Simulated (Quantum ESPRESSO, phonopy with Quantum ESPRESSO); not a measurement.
# Grüneisen parameters and expansion of KBr (Fm-3m), part 6 of 8

Aim: how the vibrations of KBr shift with volume, and the expansion that follows.

Measurements to reproduce:
- volume expansion coefficient 116.1 1e-6/K and heat capacity C_P per formula unit 52.3 J/mol/K near room temperature (given in “High-Throughput Prediction of Finite-Temperature Properties using the Quasi-Harmonic Approximation”, 2016, arXiv:1603.06924)
- volume expansion coefficient 117.6 1e-6/K near room temperature (given in “Descriptors for thermal expansion in solids”, 2017, arXiv:1701.03966)

Quantum ESPRESSO 7.5; DFT PBE, scalar-relativistic, plane waves, GBRV ultrasoft pseudopotentials.

So far, highest frequency (cm⁻¹): step 8 (lattice dynamics at this volume, V/V0 1) 158.

## 9. Self-consistent run, V/V0 1.02

A tight ground state at this cell gives the energy of this member; its pressure is the stress at this cutoff, which can carry an offset from the finite basis.

This step: DFT PBE, scalar-relativistic, plane waves, GBRV ultrasoft pseudopotentials (Quantum ESPRESSO 7.5).

System of this step: KBr. Symmetry: Fm-3m, No. 225, cubic system. The conventional cell has a = 6.660 Å, b = 6.660 Å, c = 6.660 Å, α = 90.00°, β = 90.00°, γ = 90.00°. K has 6 Br at 3.33 Å nearest. Br has 6 K at 3.33 Å nearest. Farther neighbours and most contacts between anions are not listed.

File scf.in:

```
&CONTROL
  calculation = 'scf'
  prefix      = 'x'
  outdir      = './tmp'
  pseudo_dir  = './pseudo'
  tprnfor     = .true.
  tstress     = .true.
/
&SYSTEM
  ibrav       = 0
  nat         = 2
  ntyp        = 2
  ecutwfc     = 40.0
  ecutrho     = 240.0
  occupations = 'fixed'
  nbnd        = 10
/
&ELECTRONS
  conv_thr         = 1.0d-12
  mixing_beta      = 0.7
  electron_maxstep = 100
/
ATOMIC_SPECIES
 K      39.0983  K.upf
 Br     79.9040  Br.upf
CELL_PARAMETERS angstrom
     0.000000000    3.330183964    3.330183964
     3.330183964    0.000000000    3.330183964
     3.330183964    3.330183964    0.000000000
ATOMIC_POSITIONS crystal
 K      0.000000000   0.000000000   0.000000000
 Br     0.500000000   0.500000000   0.500000000
K_POINTS automatic
 8 8 8 0 0 0
```

On the command line:

```sh
$ OMP_NUM_THREADS=1 mpirun -n 4 pw.x -nk 4 -in scf.in > scf.out
```

Log:

```text
[banner, memory and clock lines left out]
Program PWSCF v.7.5

     Message from routine setup:
     using ibrav=0 with symmetry is DISCOURAGED, use correct ibrav instead

     G-vector sticks info

     bravais-lattice index     =            0
     lattice parameter (alat)  =       8.8998  a.u.
     unit-cell volume          =     498.4611 (a.u.)^3
     number of atoms/cell      =            2
     number of atomic types    =            2
     number of electrons       =        16.00
[...]
atom    2 type  2   force =     0.00000000   -0.00000000   -0.00000000

     Total force =     0.000000     Total SCF correction =     0.000000

     Computing stress (Cartesian axis) and pressure

          total   stress  (Ry/bohr**3)                   (kbar)     P=       -2.71
  -0.00001841  -0.00000000  -0.00000000           -2.71       -0.00       -0.00
  -0.00000000  -0.00001841  -0.00000000           -0.00       -2.71       -0.00
  -0.00000000  -0.00000000  -0.00001841           -0.00       -0.00       -2.71

     XML data file, charge density, pseudopotentials, collected wavefunctions
[key lines of the parts left out:]
!    total energy              =    -104.09516812 Ry
convergence has been achieved in  12 iterations
```

Run time: 6.3 s. Hardware: 4 MPI ranks of Arm Neoverse V2, shared host; 25 s of CPU time.

At this level the gap is 4.36 eV on the k-mesh of the self-consistent run, which can miss the band edges.

## 10. Born charges and dielectric tensor

In a polar crystal the Born charges and ε∞ give the long-range dipole term that a finite supercell misses. They are those of this k-mesh and were not tested on a denser one; where the gap is small they converge slowly, and the LO modes with them.

File ph.in:

```
phonons
&INPUTPH
  prefix = 'x'
  outdir = './tmp'
  fildyn = 'x.dyn'
  tr2_ph = 1.0d-18
  epsil  = .true.
/
0.000000000 0.000000000 0.000000000
```

scf.in is that of step 9.

On the command line:

```sh
$ OMP_NUM_THREADS=1 mpirun -n 4 ph.x -nk 4 -in ph.in > ph.out
```

Log:

```text
[banner, memory and clock lines left out]
Program PHONON v.7.5

     ./tmp/x.save/

     IMPORTANT: XC functional enforced from input :
     Exchange-correlation= PBE
                           (   1   4   3   4   0   0   0)
     Any further DFT definition will be discarded
     Please, verify this is what you really want

     G-vector sticks info

     Check: negative core charge=   -0.000001
     Reading collected, re-writing distributed wavefunctions in ./tmp/

     Number and degeneracy of irreps per q-point
       N         xq(1)         xq(2)         xq(3)   N irreps
[...]
freq (    1) =      -0.080816 [THz] =      -2.695738 [cm-1]
     freq (    2) =      -0.080816 [THz] =      -2.695738 [cm-1]
     freq (    3) =      -0.080816 [THz] =      -2.695738 [cm-1]
     freq (    4) =       3.168706 [THz] =     105.696668 [cm-1]
     freq (    5) =       3.168706 [THz] =     105.696668 [cm-1]
     freq (    6) =       3.168706 [THz] =     105.696668 [cm-1]
 **************************************************************************

     Mode symmetry, O_h (m-3m)  point group:

     freq (   1-   3) =         -2.7  [cm-1]   --> T_1u G_15  G_4- I
     freq (   4-   6) =        105.7  [cm-1]   --> T_1u G_15  G_4- I
```

The job ended after 81 s (4 MPI ranks).

ε∞:

```
2.52 0.00 0.00
0.00 2.52 0.00
0.00 0.00 2.52
```

The Born charges sum to zero within 0.013 e; the rest is removed before use. Acoustic frequencies in this log differ from zero by the error of the sum rule, which ph.x does not impose.

## 11. A displaced supercell

One atom (for the harmonic constants) or a pair of atoms (for the cubic ones) is moved by a few hundredths of an ångström; the forces on all atoms give a column of force constants. The threshold is tight because the forces are small.

System of this step: KBr. Symmetry: Imm2, No. 44, orthorhombic system. Conventional cell: a = 9.419 Å, b = 13.321 Å, c = 9.419 Å, α = 90.00°, β = 90.00°, γ = 90.00°. Nearest to K lie 6 Br at 3.32 to 3.34 Å. K has 6 Br at 3.33 Å nearest. Nearest to K lie 6 Br at 3.33 Å. Nearest to Br lie 6 K at 3.33 Å. Farther neighbours and most contacts between anions are not listed.

File disp-00001.in:

```
&CONTROL
  calculation = 'scf'
  prefix      = 'x'
  outdir      = './tmp'
  pseudo_dir  = './pseudo'
  tprnfor     = .true.
  disk_io     = 'none'
/
&SYSTEM
  ibrav       = 0
  nat         = 16
  ntyp        = 2
  ecutwfc     = 40.0
  ecutrho     = 240.0
  occupations = 'fixed'
  nbnd        = 66
/
&ELECTRONS
  conv_thr         = 1.0d-11
  mixing_beta      = 0.7
  electron_maxstep = 100
/
ATOMIC_SPECIES
 K      39.0983  K.upf
 Br     79.9040  Br.upf
CELL_PARAMETERS angstrom
     0.000000000    6.660367929    6.660367929
     6.660367929    0.000000000    6.660367929
     6.660367929    6.660367929    0.000000000
ATOMIC_POSITIONS crystal
 K      0.002123326   0.000000000   0.000000000
 K      0.500000000   0.000000000   0.000000000
 K      0.000000000   0.500000000   0.000000000
 K      0.500000000   0.500000000   0.000000000
 K      0.000000000   0.000000000   0.500000000
 K      0.500000000   0.000000000   0.500000000
 K      0.000000000   0.500000000   0.500000000
 K      0.500000000   0.500000000   0.500000000
 Br     0.250000000   0.250000000   0.250000000
 Br     0.750000000   0.250000000   0.250000000
 Br     0.250000000   0.750000000   0.250000000
 Br     0.750000000   0.750000000   0.250000000
 Br     0.250000000   0.250000000   0.750000000
 Br     0.750000000   0.250000000   0.750000000
 Br     0.250000000   0.750000000   0.750000000
 Br     0.750000000   0.750000000   0.750000000
K_POINTS automatic
 2 2 2 0 0 0
```

On the command line:

```sh
$ OMP_NUM_THREADS=1 mpirun -n 2 pw.x -nk 2 -in disp-00001.in > disp-00001.out
```

Log:

```text
[banner, memory and clock lines left out]
Program PWSCF v.7.5

     Message from routine setup:
     using ibrav=0 with symmetry is DISCOURAGED, use correct ibrav instead

     G-vector sticks info

     bravais-lattice index     =            0
     lattice parameter (alat)  =      17.7997  a.u.
     unit-cell volume          =    3987.6888 (a.u.)^3
     number of atoms/cell      =           16
     number of atomic types    =            2
     number of electrons       =       128.00
[...]
atom    1 type  1   force =    -0.00000000   -0.00084268   -0.00084268
     atom    2 type  1   force =     0.00000000    0.00018884    0.00018884
     atom    3 type  1   force =     0.00014350   -0.00001550    0.00004626
[...]
atom   15 type  2   force =     0.00000121    0.00002887    0.00002887
     atom   16 type  2   force =     0.00000039   -0.00001291   -0.00001291

     Total force =     0.001372     Total SCF correction =     0.000001
     Message from routine punch:
     Nothing written, as per user request (disk_io='none')
[key lines of the parts left out:]
!    total energy              =    -832.76098864 Ry
convergence has been achieved in  17 iterations
```

Elapsed: 4.2 min, on 2 MPI ranks; 8.4 min of CPU time.

## 12. Lattice dynamics at this volume, V/V0 1.02

This step: DFT PBE, scalar-relativistic, plane waves, GBRV ultrasoft pseudopotentials (phonopy with Quantum ESPRESSO 4.10.0 / 7.5).

Wall time 4.2 min (4 threads).

Phonopy, LO-TO term from ph.x's tensors. The phonon branches at the labelled points (cm⁻¹):

| point | branch 1 | branch 2 | branch 3 | branch 4 | branch 5 | branch 6 |
| --- | --- | --- | --- | --- | --- | --- |
| Γ | 0 | 0 | 0 | 106 | 106 | 155 |
| X | 41 | 41 | 72 | 110 | 110 | 117 |
| U | 51 | 65 | 68 | 102 | 114 | 116 |
| jump to K | 51 | 65 | 68 | 102 | 114 | 116 |
| Γ | 0 | 0 | 0 | 106 | 106 | 155 |
| L | 66 | 66 | 90 | 91 | 91 | 138 |
| W | 59 | 59 | 71 | 100 | 115 | 115 |
| X | 41 | 41 | 72 | 110 | 110 | 117 |

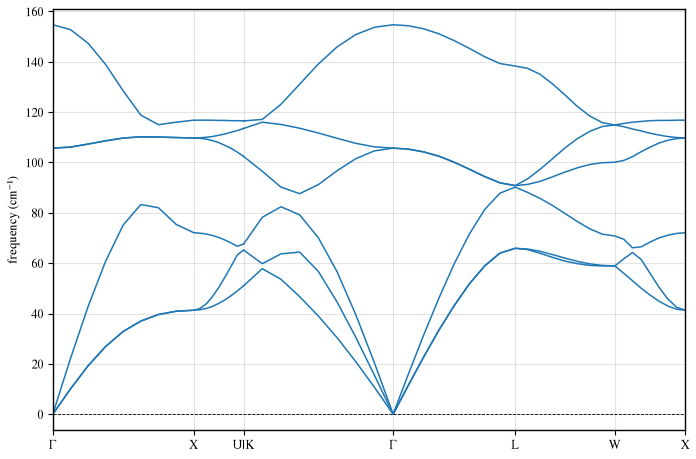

Phonon branches along the path.

No mode is imaginary beyond numerical noise along the path. The highest zone-centre mode (no LO–TO term) moved by -4.6 % for a volume change of +2.0 %.

The time given is that of the 2 pw.x runs on displaced cells behind this step.

## 13. Self-consistent run, V/V0 0.98

A tight ground state at this cell gives the energy of this member; its pressure is the stress at this cutoff, which can carry an offset from the finite basis.

This step: DFT PBE, scalar-relativistic, plane waves, GBRV ultrasoft pseudopotentials (Quantum ESPRESSO 7.5).

System of this step: KBr. The structure is cubic, space group Fm-3m (No. 225). The conventional cell has a = 6.572 Å, b = 6.572 Å, c = 6.572 Å, α = 90.00°, β = 90.00°, γ = 90.00°. K has 6 Br at 3.29 Å nearest. Nearest to Br lie 6 K at 3.29 Å. Farther neighbours and most contacts between anions are not listed.

Edit scf.in of step 10 so:

```diff
@@ -26,5 +26,5 @@
 CELL_PARAMETERS angstrom
-     0.000000000    3.330183964    3.330183964
-     3.330183964    0.000000000    3.330183964
-     3.330183964    3.330183964    0.000000000
+     0.000000000    3.286070373    3.286070373
+     3.286070373    0.000000000    3.286070373
+     3.286070373    3.286070373    0.000000000
 ATOMIC_POSITIONS crystal
```

On the command line:

```sh
$ OMP_NUM_THREADS=1 mpirun -n 4 pw.x -nk 4 -in scf.in > scf.out
```

Log:

```text
[banner, memory and clock lines left out]
Program PWSCF v.7.5

     Message from routine setup:
     using ibrav=0 with symmetry is DISCOURAGED, use correct ibrav instead

     G-vector sticks info

     bravais-lattice index     =            0
     lattice parameter (alat)  =       8.7819  a.u.
     unit-cell volume          =     478.9136 (a.u.)^3
     number of atoms/cell      =            2
     number of atomic types    =            2
     number of electrons       =        16.00
[...]
atom    2 type  2   force =     0.00000000   -0.00000000   -0.00000000

     Total force =     0.000000     Total SCF correction =     0.000000

     Computing stress (Cartesian axis) and pressure

          total   stress  (Ry/bohr**3)                   (kbar)     P=        3.57
   0.00002427  -0.00000000  -0.00000000            3.57       -0.00       -0.00
  -0.00000000   0.00002427  -0.00000000           -0.00        3.57       -0.00
  -0.00000000  -0.00000000   0.00002427           -0.00       -0.00        3.57

     XML data file, charge density, pseudopotentials, collected wavefunctions
[key lines of the parts left out:]
!    total energy              =    -104.09437723 Ry
convergence has been achieved in  14 iterations
```

The job ended after 6.7 s (4 MPI ranks).

The run ends at a pressure of 0.36 GPa.

## 14. Born charges and dielectric tensor

In a polar crystal the Born charges and ε∞ give the long-range dipole term that a finite supercell misses. They are those of this k-mesh and were not tested on a denser one; where the gap is small they converge slowly, and the LO modes with them.

ph.in is that of step 10.

scf.in is that of step 13.

On the command line:

```sh
$ OMP_NUM_THREADS=1 mpirun -n 4 ph.x -nk 4 -in ph.in > ph.out
```

Log:

```text
[banner, memory and clock lines left out]
Program PHONON v.7.5

     ./tmp/x.save/

     IMPORTANT: XC functional enforced from input :
     Exchange-correlation= PBE
                           (   1   4   3   4   0   0   0)
     Any further DFT definition will be discarded
     Please, verify this is what you really want

     G-vector sticks info

     Check: negative core charge=   -0.000001
     Reading collected, re-writing distributed wavefunctions in ./tmp/

     Number and degeneracy of irreps per q-point
       N         xq(1)         xq(2)         xq(3)   N irreps
[...]
freq (    1) =      -0.060528 [THz] =      -2.018985 [cm-1]
     freq (    2) =      -0.060528 [THz] =      -2.018985 [cm-1]
     freq (    3) =      -0.060528 [THz] =      -2.018985 [cm-1]
     freq (    4) =       3.484209 [THz] =     116.220691 [cm-1]
     freq (    5) =       3.484209 [THz] =     116.220691 [cm-1]
     freq (    6) =       3.484209 [THz] =     116.220691 [cm-1]
 **************************************************************************

     Mode symmetry, O_h (m-3m)  point group:

     freq (   1-   3) =         -2.0  [cm-1]   --> T_1u G_15  G_4- I
     freq (   4-   6) =        116.2  [cm-1]   --> T_1u G_15  G_4- I
```

It took 78 s on 4 MPI ranks; 5.2 min of CPU time.

The Born charges sum to zero within 0.013 e; the rest is removed before use. Acoustic frequencies in this log differ from zero by the error of the sum rule, which ph.x does not impose.

## 15. A displaced supercell

One atom (for the harmonic constants) or a pair of atoms (for the cubic ones) is moved by a few hundredths of an ångström; the forces on all atoms give a column of force constants. The threshold is tight because the forces are small.

System of this step: KBr. It takes space group Imm2 (No. 44, orthorhombic). The conventional cell has a = 9.294 Å, b = 13.144 Å, c = 9.294 Å, α = 90.00°, β = 90.00°, γ = 90.00°. Nearest to K lie 6 Br at 3.27 to 3.30 Å. K has 6 Br at 3.29 Å nearest. Nearest to K lie 6 Br at 3.29 Å. Nearest to Br lie 6 K at 3.29 Å. Farther neighbours and most contacts between anions are not listed.

Edit disp-00001.in of step 11 so:

```diff
@@ -26,7 +26,7 @@
 CELL_PARAMETERS angstrom
-     0.000000000    6.660367929    6.660367929
-     6.660367929    0.000000000    6.660367929
-     6.660367929    6.660367929    0.000000000
+     0.000000000    6.572140747    6.572140747
+     6.572140747    0.000000000    6.572140747
+     6.572140747    6.572140747    0.000000000
 ATOMIC_POSITIONS crystal
- K      0.002123326   0.000000000   0.000000000
+ K      0.002151831   0.000000000   0.000000000
  K      0.500000000   0.000000000   0.000000000
```

On the command line:

```sh
$ OMP_NUM_THREADS=1 mpirun -n 2 pw.x -nk 2 -in disp-00001.in > disp-00001.out
```

Log:

```text
[banner, memory and clock lines left out]
Program PWSCF v.7.5

     Message from routine setup:
     using ibrav=0 with symmetry is DISCOURAGED, use correct ibrav instead

     G-vector sticks info

     bravais-lattice index     =            0
     lattice parameter (alat)  =      17.5639  a.u.
     unit-cell volume          =    3831.3089 (a.u.)^3
     number of atoms/cell      =           16
     number of atomic types    =            2
     number of electrons       =       128.00
[...]
atom    1 type  1   force =     0.00000000   -0.00097719   -0.00097719
     atom    2 type  1   force =    -0.00000000    0.00019727    0.00019727
     atom    3 type  1   force =     0.00014782   -0.00001594    0.00004946
[...]
atom   15 type  2   force =     0.00000170    0.00002340    0.00002340
     atom   16 type  2   force =     0.00000037   -0.00001320   -0.00001320

     Total force =     0.001597     Total SCF correction =     0.000000
     Message from routine punch:
     Nothing written, as per user request (disk_io='none')
[key lines of the parts left out:]
!    total energy              =    -832.75483697 Ry
convergence has been achieved in  17 iterations
```

The job ended after 3.8 min (2 MPI ranks).

A gap read on the k-mesh alone can miss the band edges.

## 16. Phonons, V/V0 0.98

This step: DFT PBE, scalar-relativistic, plane waves, GBRV ultrasoft pseudopotentials (phonopy with Quantum ESPRESSO 4.10.0 / 7.5).

It took 3.8 min on 4 threads.

No mode is imaginary beyond numerical noise along the path. The highest zone-centre mode (no LO–TO term) moved by +4.8 % for a volume change of -2.0 %.

The time given is that of the 2 pw.x runs on displaced cells behind this step.

## 17. Ground state at this cell, V/V0 1.04

A tight ground state at this cell gives the energy of this member; its pressure is the stress at this cutoff, which can carry an offset from the finite basis.

This step: DFT PBE, scalar-relativistic, plane waves, GBRV ultrasoft pseudopotentials (Quantum ESPRESSO 7.5).

System of this step: KBr. Symmetry: Fm-3m, No. 225, cubic system. The conventional cell has a = 6.704 Å, b = 6.704 Å, c = 6.704 Å, α = 90.00°, β = 90.00°, γ = 90.00°. K has 6 Br at 3.35 Å nearest. Br has 6 K at 3.35 Å nearest. Farther neighbours and most contacts between anions are not listed.

Edit scf.in of step 14 so:

```diff
@@ -26,5 +26,5 @@
 CELL_PARAMETERS angstrom
-     0.000000000    3.286070373    3.286070373
-     3.286070373    0.000000000    3.286070373
-     3.286070373    3.286070373    0.000000000
+     0.000000000    3.351809141    3.351809141
+     3.351809141    0.000000000    3.351809141
+     3.351809141    3.351809141    0.000000000
 ATOMIC_POSITIONS crystal
```

On the command line:

```sh
$ OMP_NUM_THREADS=1 mpirun -n 4 pw.x -nk 4 -in scf.in > scf.out
```

Log:

```text
[banner, memory and clock lines left out]
Program PWSCF v.7.5

     Message from routine setup:
     using ibrav=0 with symmetry is DISCOURAGED, use correct ibrav instead

     G-vector sticks info

     bravais-lattice index     =            0
     lattice parameter (alat)  =       8.9576  a.u.
     unit-cell volume          =     508.2348 (a.u.)^3
     number of atoms/cell      =            2
     number of atomic types    =            2
     number of electrons       =        16.00
[...]
atom    2 type  2   force =     0.00000000   -0.00000000   -0.00000000

     Total force =     0.000000     Total SCF correction =     0.000000

     Computing stress (Cartesian axis) and pressure

          total   stress  (Ry/bohr**3)                   (kbar)     P=       -5.35
  -0.00003640   0.00000000   0.00000000           -5.35        0.00        0.00
   0.00000000  -0.00003640   0.00000000            0.00       -5.35        0.00
   0.00000000   0.00000000  -0.00003640            0.00        0.00       -5.35

     XML data file, charge density, pseudopotentials, collected wavefunctions
[key lines of the parts left out:]
!    total energy              =    -104.09525678 Ry
convergence has been achieved in  16 iterations
```

Wall time 8 s (4 MPI ranks).

The run ends at a pressure of -0.53 GPa.

## 18. Zone-centre response

In a polar crystal the Born charges and ε∞ give the long-range dipole term that a finite supercell misses. They are those of this k-mesh and were not tested on a denser one; where the gap is small they converge slowly, and the LO modes with them.

ph.in is that of step 14.

scf.in is that of step 17.

On the command line:

```sh
$ OMP_NUM_THREADS=1 mpirun -n 4 ph.x -nk 4 -in ph.in > ph.out
```

Log:

```text
[banner, memory and clock lines left out]
Program PHONON v.7.5

     ./tmp/x.save/

     IMPORTANT: XC functional enforced from input :
     Exchange-correlation= PBE
                           (   1   4   3   4   0   0   0)
     Any further DFT definition will be discarded
     Please, verify this is what you really want

     G-vector sticks info

     Check: negative core charge=   -0.000001
     Reading collected, re-writing distributed wavefunctions in ./tmp/

     Number and degeneracy of irreps per q-point
       N         xq(1)         xq(2)         xq(3)   N irreps
[...]
freq (    1) =      -0.089706 [THz] =      -2.992282 [cm-1]
     freq (    2) =      -0.089706 [THz] =      -2.992282 [cm-1]
     freq (    3) =      -0.089706 [THz] =      -2.992282 [cm-1]
     freq (    4) =       3.016745 [THz] =     100.627783 [cm-1]
     freq (    5) =       3.016745 [THz] =     100.627783 [cm-1]
     freq (    6) =       3.016745 [THz] =     100.627783 [cm-1]
 **************************************************************************

     Mode symmetry, O_h (m-3m)  point group:

     freq (   1-   3) =         -3.0  [cm-1]   --> T_1u G_15  G_4- I
     freq (   4-   6) =        100.6  [cm-1]   --> T_1u G_15  G_4- I
```

It took 91 s on 4 MPI ranks.

ε∞:

```
2.50 0.00 0.00
0.00 2.50 0.00
0.00 0.00 2.50
```

The Born charges sum to zero within 0.012 e; the rest is removed before use. Acoustic frequencies in this log differ from zero by the error of the sum rule, which ph.x does not impose.

(Part 6 of 8 ends here.)

[Logs are printed without paths, hosts, clocks, repeated set-up lines and the standing remarks that a program may print on its own settings, such as how far it seeks lower states.]

[Hosts, paths, dates, database ids (printed as entryN), source tags and the programs' standing remarks are cut or masked in the printed files.]

[A step with changed settings may run another functional than the one named; its input shows which.]

[Of the runs on displaced cells, only some may be shown.]
